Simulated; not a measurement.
# Atoms in AgI

AgI in the tetragonal space group I4/mmm, with a = 4.174 Å and c = 5.895 Å. Cell and atoms were relaxed with LDA.

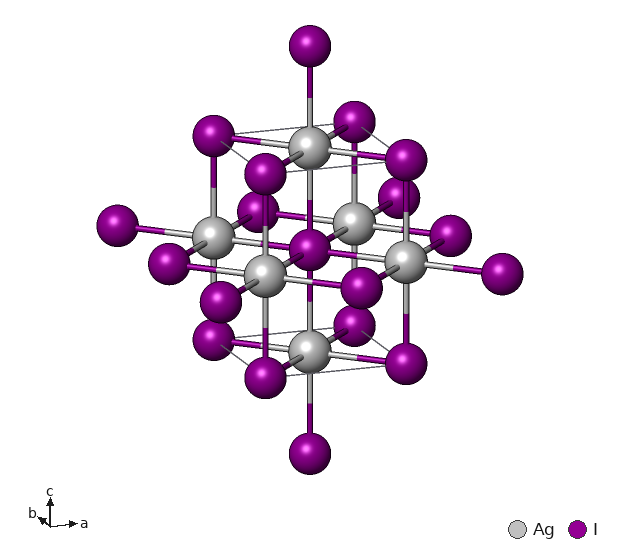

Atoms beyond the cell are drawn where they complete the neighbours of those inside.

## Exercises

1. By how many I atoms is Ag surrounded, and in which shape?
2. And seen from I: to which atoms is it bound?
3. Which formula do these two numbers give?

## Answers

1. Six I, at the corners of a regular octahedron, 2.95 Å away.
2. To six Ag.
3. Each Ag has 6 bonds to I and each I has 6 to Ag, so there is 6/6 = 1 I for each Ag: AgI.

Whether AgI takes this structure at room conditions isn't tested here.

Measured cost: 18 s on 4 threads of Arm Neoverse V1, shared host (cell relaxation, LDA, AgI, 4 atoms, k-mesh 8×8×6, cutoff 420 eV).
